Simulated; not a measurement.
# Zone-centre vibrations of LiH

LiH, cubic, space group Fm3̄m (No. 225); a = 3.910 Å. Zone-centre modes computed with LDA by linear response, at the computed lattice constants. Each line is drawn with a width of 6 cm⁻¹, chosen for the plot; the lines are those of transverse modes, and the longitudinal ones of polar modes lie higher.

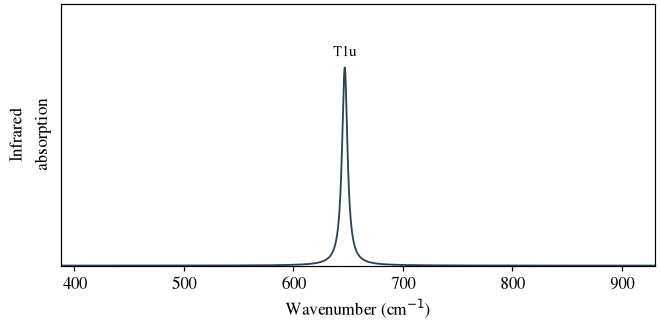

With two atoms in the primitive cell there are 3 optical modes. The two transverse ones lie at 646.9 cm⁻¹; the longitudinal one is lifted by its electric field. The vibrations raise the dielectric constant from 4.98 (electrons alone) to 14.37. By the Lyddane–Sachs–Teller relation the longitudinal partner of the single infrared mode then lies at 1099 cm⁻¹.

The run (DFPT phonons, LDA, LiH, 2 atoms, k-mesh 12×12×12, cutoff 898 eV) took 9.7 s on 2 threads of Arm Neoverse V2, shared host.
